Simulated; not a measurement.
**CdF2 (model structure): convergence and level of theory in optics**

Settings are changed, step by step, from a base run on CdF2 (model structure). The cell was made here by substitution or stacking, whether or not such a phase is known.

Calculated with an electronic-structure code; DFT, PBE, plane-wave PAW, default files, scalar-relativistic, independent-particle optical response without local fields.

## Step 1: Set-up

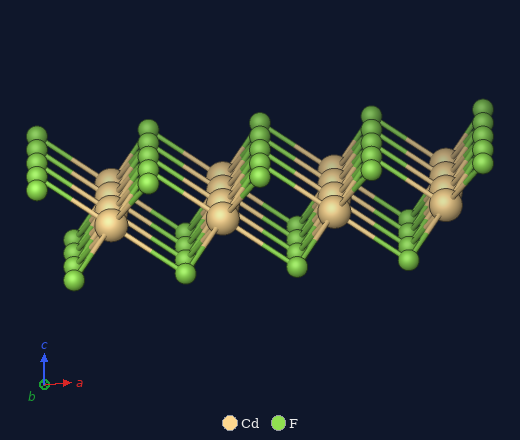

Start, viewed nearly edge on; cadmium orange, fluorine green. 4×4×1 cells are drawn. Bonds to atoms that aren't drawn are left out. Some periodic images of atoms are drawn too.

The cell holds 3 atoms: 1 Cd and 2 F. Its edges and angles: a = 2.954 Å, b = 2.954 Å, c = 28.265 Å, α = 90.0°, β = 90.0°, γ = 60.0°. All Cl replaced by F in a single layer of CdCl2. Vacuum lies along c. The height across the vacuum is the one that the program set for its solve, not the one typed.

## Step 2: Relaxation

Spectra hang on bond lengths, so the cell is first brought to its minimum.

This step: DFT, PBE, plane-wave PAW, default files, scalar-relativistic, relaxation.

input.yaml

```yaml
crystal:
  lattice:
    - [2.95387931, 0.0, 0.0]
    - [1.47693966, 2.55813452, 0.0]
    - [0.0, 0.0, 18.91]
  atoms:
    - { symbol: Cd, position: [0.66666667, 0.66666667, 0.5] }
    - { symbol: F, position: [0.0, 0.0, 0.55903418] }
    - { symbol: F, position: [0.33333333, 0.33333333, 0.44096582] }
  periodic: [true, true, false]
kpoints:
  mp_grid: { grid: [10, 10, 1] }
scf:
  occupations: { method: fermi_dirac, width: 0.05 }
hamiltonian:
  xc: pbe
  pseudopotentials: { kind: paw }
output:
  forces: true
  stress: true
relax:
  f_tol: 0.02
  max_steps: 50
  cell: {}
```

On the command line:

```console
> dft run input.yaml --threads 4 --pin off --max-ram 8192MiB --backend cpu --events-out ev --progress --plain --runs-dir out
```

Numbers of over 12 decimals in the logs are rounded to 6 here.

Output:

```text
[...]
F+E_penalty+E_count = -9871.95635408 eV   max|allowed force component| = 8.326e-5 eV/Å   (the final SCF, on the basis selected at the relaxed cell)
  cell:  # Å, volume = 309.0449 Å³
    - [3.553189, -3.472441903360472e-9, 0]
    - [1.776595, 3.077152, 0]
    - [0, 0, 28.265345]
  atoms:
    - { symbol: Cd, position: [0.666667, 0.666667, 0.334509] }
    - { symbol: F, position: [-2.4117065584867495e-18, 6.462148247273635e-19, 0.369686] }
    - { symbol: F, position: [0.333333, 0.333333, 0.299331] }
[key lines of the parts left out:]
SCF converged after 5 iterations
Free energy (F): -9871.956354 eV
Fermi energy:    -6.777886 eV
P = ½ c Tr σ = -0.0000 N/m
```

Run time: 18 s. Hardware: 4 threads of Intel Xeon Platinum 8375C at 2.90GHz (Ice Lake), shared host; peak memory 0.63 GiB.

With the open boundary the program solves in a cell lengthened to 28.3 Å along the normal; volumes below are of that cell.

Relaxation path:

```
step  energy less that of the first step (eV)  largest force component (eV/Å)  volume (Å³)
   1                                   0.0000                          3.7874       213.58
   2                                  -1.4065                          0.9998       234.90
   3                                  -1.7834                          0.2459       257.24
   4                                  -1.8360                          0.0343       273.68
   5                                  -1.8389                          0.0204       271.29
   6                                  -1.8389                          0.0073       271.38
  7*                                  -2.0722                          0.0163       271.38
   8                                  -2.1659                          0.0064       285.99
   9                                  -2.1902                          0.0169       306.26
  10                                  -2.1932                          0.0024       304.33
 11*                                  -2.2355                          0.0049       304.33
  12                                  -2.2358                          0.0085       307.50
  13                                  -2.2353                          0.0072       308.77
 14*                                  -2.2379                          0.0076       308.77
  15                                  -2.2377                          0.0001       309.04
 16*                                  -2.2379                          0.0001       309.04
```

Relaxation steps marked * repeat the geometry before them on a plane-wave basis chosen anew for their cell, so energy and pressure can jump there.

Forces are held to the 12 operations that the run works with; a distortion that breaks them can't arise in this run.

| cell as run | before | after | change |
| --- | --- | --- | --- |
| a (Å) | 2.954 | 3.553 | +20.3 % |
| b (Å) | 2.954 | 3.553 | +20.3 % |

The atoms that moved most (Å, along periodic axes as changes of fractional coordinates times the final cell, across vacuum about the mean position):

| atom | dx | dy | dz | length |
| --- | --- | --- | --- | --- |
| F2 | 0.000 | 0.000 | -0.122 | 0.122 |
| F3 | 0.000 | 0.000 | 0.122 | 0.122 |

The relaxed structure:

```
Cd F
1.0
     3.55319    0.00000    0.00000
     1.77659    3.07715    0.00000
     0.00000    0.00000   28.26535
Cd F
1 2
Direct
  0.66667 0.66667 0.33451
  0.00000 0.00000 0.36969
  0.33333 0.33333 0.29933
```

The relaxation ends with a largest force component of 8.3e-5 eV/Å.

## Step 3: Spectrum

The spectrum is a sum over vertical transitions between filled and empty bands at the fixed density, so many empty bands are needed.

This step: DFT, PBE, plane-wave PAW, default files, scalar-relativistic, independent-particle optical response without local fields.

input.yaml

```yaml
crystal:
  lattice:
    - [3.5531894149, -3.5e-09, 0.0]
    - [1.7765947104, 3.077152296, 0.0]
    - [0.0, 0.0, 16.99]
  atoms:
    - { symbol: Cd, position: [0.6666666667, 0.6666666667, 0.5] }
    - { symbol: F, position: [0.0, 0.0, 0.5585224801] }
    - { symbol: F, position: [0.3333333333, 0.3333333333, 0.4414775199] }
kpoints:
  mp_grid: { grid: [9, 9, 1] }
scf:
  occupations: { method: fixed }
hamiltonian:
  xc: pbe
  pseudopotentials: { kind: paw }
output:
  optics:
    e_range: [0, 15]
    de: 0.05
    sigma: 0.15
    nscf_kmesh: { grid: [15, 15, 1] }
    bands: { spectra_wanted_up_to: 15 }
```

Output:

```text
[...]
Crystal: 3 atoms, lattice volume = 185.764 Å³
Basis set: ecut = 420 eV, 3591 PW (Γ)
Bands: 21, of which v1, the nominal top of the filled ones, is band 17 counted from 1 (16 counted from 0)
[...]
k-points: 12 of 81
[...]
SCF 1 converged in 9 iterations: F = -9871.956495 eV  dr2 = 4.45e-13
[...]
SCF converged after 9 iterations
Free energy (F): -9871.956495 eV
[...]
Fermi energy:    -5.602698 eV
[...]
(head of the table of spectra)
# eps_inf(xx yy zz) = 1.458120 1.458120 1.367494
# eps_inf_bands = all
# eps_inf_summed_bands(xx yy zz) = 1.370236 1.370236 1.282307
# eps_inf_completed(xx yy zz) = 1.458120 1.458120 1.367494
# k_sum = mesh_cells
# eps2_relative_error = 0.0006
# eps_inf_relative_error = 0.0052
# f_sum_n_eff(xx yy zz) = 7.170508 7.170508 7.155867 of n_electrons = 34.000000
# f_sum_n_eff_momentum_only(xx yy zz) = 5.290628 5.290628 5.201180
# n_bands = 43
# n_bands_set_by = photon_energy
# valid_up_to_ev = 20.553779
# evaluated_top_ev = 123.650000
# all_electron_strengths = true
# band_completion = completed
# lanczos_steps = 9
# wanted_up_to_ev = 15.000000
# change_inside_cells = 0.0008 (estimated)
```

Elapsed: 12 s, on 4 threads; peak memory 0.96 GiB.

Numbers from this step:

- static polarisability along x: 0.6194 Å
- onset (0.5 % absorbance, or the direct gap if higher): 4.853 eV
- strongest absorbance peak: 9.483 eV
- peak absorbance: 7.472 %
- least direct gap on the mesh: 3.871 eV
- bands summed: 43
- spectra valid up to: 20.55 eV
- program's estimate of the k-sum error in Im epsilon: 0.06 %
- electrons in the f-sum: 7.171

The absorbance of the free sheet, E ∥ x or y has structure finer than the step of the table below, so its rows give means over 1 eV, whole bins alone (the curve runs from 0 to 15 eV). Peaks (eV: height): 9.5: 7.45, 12.2: 4.77, 13.7: 4.15.

Table of absorbance of the free sheet, E ∥ x or y by photon energy; means over each step:

| photon energy (eV) | absorbance of the free sheet, E ∥ x or y (%) |
| --- | --- |
| 3 | 0 |
| 4 | 0.0722 |
| 5 | 1.49 |
| 6 | 2.23 |
| 7 | 2.12 |
| 8 | 2.65 |
| 9 | 4.48 |
| 10 | 3.41 |
| 11 | 2.20 |
| 12 | 4.04 |
| 13 | 3.28 |
| 14 | 3.70 |

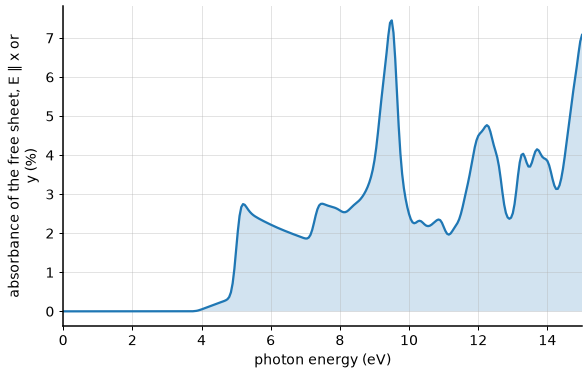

Absorbance of the free sheet, E ∥ x or y, plotted against photon energy.

## Step 4: Settings drawn wide

Against step 3, at the same geometry, the search for a lower state changes.

A run with unusual but legal settings.

Edit input.yaml of step 3 so:

```diff
@@ -13,2 +13,3 @@
   occupations: { method: fixed }
+  lower_state_search: "off"
 hamiltonian:
```

Output:

```text
[...]
Crystal: 3 atoms, lattice volume = 185.764 Å³
Basis set: ecut = 420 eV, 3591 PW (Γ)
Bands: 21, of which v1, the nominal top of the filled ones, is band 17 counted from 1 (16 counted from 0)
[...]
k-points: 12 of 81
[...]
SCF 1 converged in 9 iterations: F = -9871.956495 eV  dr2 = 4.45e-13
[...]
SCF converged after 9 iterations
Free energy (F): -9871.956495 eV
[...]
Fermi energy:    -5.602698 eV
[...]
(head of the table of spectra)
# eps_inf(xx yy zz) = 1.458120 1.458120 1.367494
# eps_inf_bands = all
# eps_inf_summed_bands(xx yy zz) = 1.370236 1.370236 1.282307
# eps_inf_completed(xx yy zz) = 1.458120 1.458120 1.367494
# k_sum = mesh_cells
# eps2_relative_error = 0.0006
# eps_inf_relative_error = 0.0052
# f_sum_n_eff(xx yy zz) = 7.170508 7.170508 7.155867 of n_electrons = 34.000000
# f_sum_n_eff_momentum_only(xx yy zz) = 5.290628 5.290628 5.201180
# n_bands = 43
# n_bands_set_by = photon_energy
# valid_up_to_ev = 20.553779
# evaluated_top_ev = 123.650000
# all_electron_strengths = true
# band_completion = completed
# lanczos_steps = 9
# wanted_up_to_ev = 15.000000
# change_inside_cells = 0.0008 (estimated)
```

Wall time 9.7 s (4 threads); peak memory 0.97 GiB.

The absorbance of the free sheet has structure finer than the step of the table below, so its rows give means over 1 eV, whole bins alone (the curve runs from 0 to 15 eV). Peaks (eV: height): base run 9.5: 7.45, 12.2: 4.77, 13.7: 4.15; settings drawn wide 9.5: 7.45, 12.2: 4.77, 13.7: 4.15.

The runs together. Table of absorbance of the free sheet by photon energy; means over each step:

| photon energy (eV) | base run (%) | settings drawn wide (%) |
| --- | --- | --- |
| 3 | 0 | 0 |
| 4 | 0.0722 | 0.0722 |
| 5 | 1.49 | 1.49 |
| 6 | 2.23 | 2.23 |
| 7 | 2.12 | 2.12 |
| 8 | 2.65 | 2.65 |
| 9 | 4.48 | 4.48 |
| 10 | 3.41 | 3.41 |
| 11 | 2.20 | 2.20 |
| 12 | 4.04 | 4.04 |
| 13 | 3.28 | 3.28 |
| 14 | 3.70 | 3.70 |

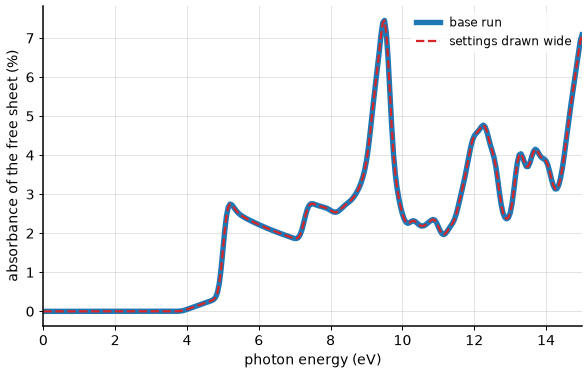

Absorbance of the free sheet against photon energy.

The static polarisability stays at 0.619 Å, the least direct gap stays at 3.87 eV, the onset stays at 4.85 eV and the strongest peak stays at 9.48 eV, in 78 % of the base run's time.

## Step 5: Spin-orbit coupling

Does spin-orbit coupling matter here? It needs spinor wave functions, so it costs several times more.

This step: DFT, PBE, plane-wave PAW, default files, with spin-orbit coupling, independent-particle optical response without local fields.

Edit input.yaml of step 4 so:

```diff
@@ -13,6 +13,8 @@
   occupations: { method: fixed }
-  lower_state_search: "off"
 hamiltonian:
   xc: pbe
-  pseudopotentials: { kind: paw }
+  pseudopotentials: { kind: paw_fr }
+magnetization:
+  noncollinear: true
+  spin_orbit: true
 output:
```

Output:

```text
[...]
Crystal: 3 atoms, lattice volume = 185.764 Å³
Basis set: ecut = 420 eV, 3591 PW (Γ)
Bands: 42, of which v1, the nominal top of the filled ones, is band 34 counted from 1 (33 counted from 0)
[...]
k-points: 12 of 81
[...]
SCF 1 converged in 10 iterations: F = -9874.642773 eV  dr2 = 4.21e-12
[...]
SCF converged after 10 iterations
Magnetization: |M| = 0.0000 μB,  M = (+0.0000, +0.0000, +0.0000) μB
[...]
Free energy (F): -9874.642773 eV
[...]
Fermi energy:    -5.562969 eV
[...]
(head of the table of spectra)
# eps_inf(xx yy zz) = 1.458677 1.458677 1.367839
# eps_inf_bands = all
# eps_inf_summed_bands(xx yy zz) = 1.369774 1.369774 1.281605
# eps_inf_completed(xx yy zz) = 1.458677 1.458677 1.367839
# k_sum = mesh_cells
# eps2_relative_error = 0.0007
# eps_inf_relative_error = 0.0053
# f_sum_n_eff(xx yy zz) = 7.095696 7.095696 7.073823 of n_electrons = 34.000000
# f_sum_n_eff_momentum_only(xx yy zz) = 5.241644 5.241644 5.140668
# n_bands = 85
# n_bands_set_by = photon_energy
# valid_up_to_ev = 20.539031
# evaluated_top_ev = 123.650000
# all_electron_strengths = true
# band_completion = completed
# lanczos_steps = 9
# wanted_up_to_ev = 15.000000
# change_inside_cells = 0.0009 (estimated)
```

Elapsed: 63 s, on 4 threads; peak memory 1.8 GiB; 3.9 min of CPU time.

Numbers from this step:

```
static polarisability along x                         : 0.6201 Å
onset (0.5 % absorbance, or the direct gap if higher) : 4.848 eV
strongest absorbance peak                             : 9.459 eV
peak absorbance                                       : 7.486 %
least direct gap on the mesh                          : 3.831 eV
bands summed                                          : 85
spectra valid up to                                   : 20.54 eV
program's estimate of the k-sum error in Im epsilon   : 0.07 %
electrons in the f-sum                                : 7.096
```

The absorbance of the free sheet has structure finer than the step of the table below, so its rows give means over 1 eV, whole bins alone (the curve runs from 0 to 15 eV). Peaks (eV: height): base run 9.5: 7.45, 12.2: 4.77, 13.7: 4.15; spin-orbit coupling 9.4: 7.48, 12.2: 4.72.

The runs together. Table of absorbance of the free sheet by photon energy; means over each step:

```
photon energy (eV)  base run (%)  spin-orbit coupling (%)
                 3             0                        0
                 4        0.0722                   0.0735
                 5          1.49                     1.49
                 6          2.23                     2.23
                 7          2.12                     2.13
                 8          2.65                     2.65
                 9          4.48                     4.55
                10          3.41                     3.34
                11          2.20                     2.21
                12          4.04                     4.06
                13          3.28                     3.30
                14          3.70                     3.83
```

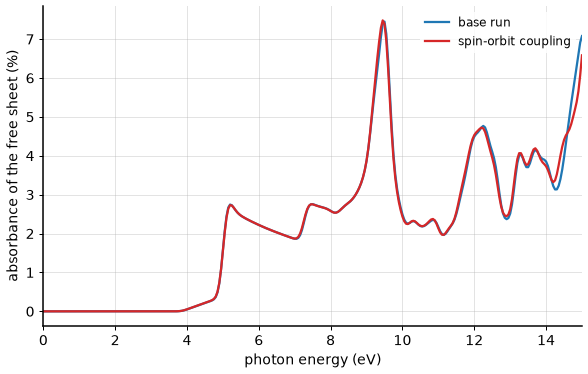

Absorbance of the free sheet, plotted against photon energy.

The static polarisability hardly moves (0.6194 to 0.6201 Å), the least direct gap goes from 3.87 to 3.83 eV, the onset stays at 4.85 eV and the strongest peak goes from 9.48 to 9.46 eV, at 5.1 times the base run's time.

## Step 6: The ladder

Times are for 4 threads of Intel Xeon Platinum 8375C at 2.90GHz (Ice Lake), shared host. The series side by side:

| no. | run | least direct gap on the mesh (eV) | static polarisability along x (Å) | strongest absorbance peak (eV) | onset (0.5 % absorbance, or the direct gap if higher) (eV) | time | memory (GiB) |
| --- | --- | --- | --- | --- | --- | --- | --- |
| 1 | spectrum | 3.871 | 0.6194 | 9.483 | 4.853 | 12 s | 0.96 |
| 2 | settings drawn wide | 3.871 | 0.6194 | 9.483 | 4.853 | 9.7 s | 0.97 |
| 3 | spin-orbit coupling | 3.831 | 0.6201 | 9.459 | 4.848 | 63 s | 1.8 |

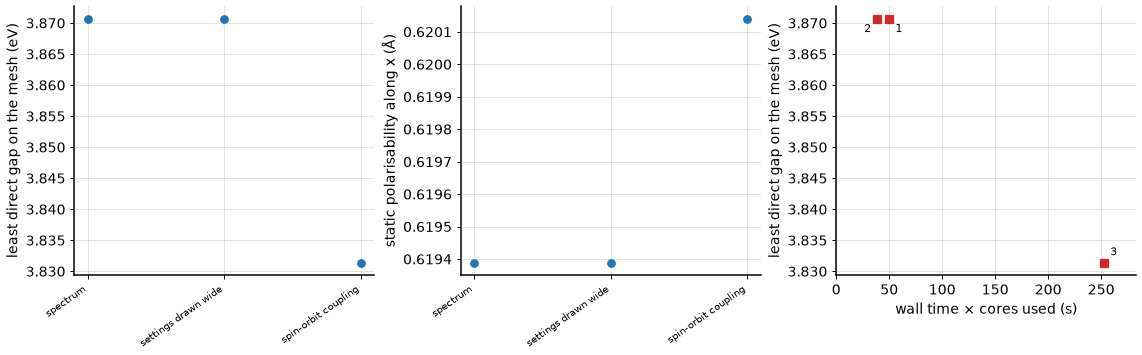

The series as plots; the last panel sets the first result against cost, with the runs numbered as in the table.

## Step 7: What came out

```json
{"static polarisability along x": "0.619 Å", "onset (0.5 % absorbance, or the direct gap if higher)": "4.85 eV", "strongest absorbance peak": "9.48 eV", "peak absorbance": "7.47 %"}
```

What this shows: The static polarisability changes by under 1 % in “spin-orbit coupling” and “settings drawn wide”. The absorbance passes 0.5 % only at 4.85 eV, 0.98 eV above the least direct gap: the lowest transitions are weak or forbidden for this polarisation, or few states take part. Excitons and phonon-assisted transitions are missing, and so are local fields; PBE gaps are as a rule too small, which pulls the onset down and the polarisability up. In the base run ε includes the program's bounded estimate of what the bands above those summed add. In the base run the cell is 17.0 Å high, and the in-plane polarisability is (ε − 1) times that height over 4π; a run in another cell uses its own height.

[Logs are printed without paths, hosts, clocks, repeated set-up lines and the standing remarks that a program may print on its own settings, such as how far it seeks lower states.]

[Hosts, paths, dates, database ids (printed as entryN), source tags and the programs' standing remarks are cut or masked in the printed files.]
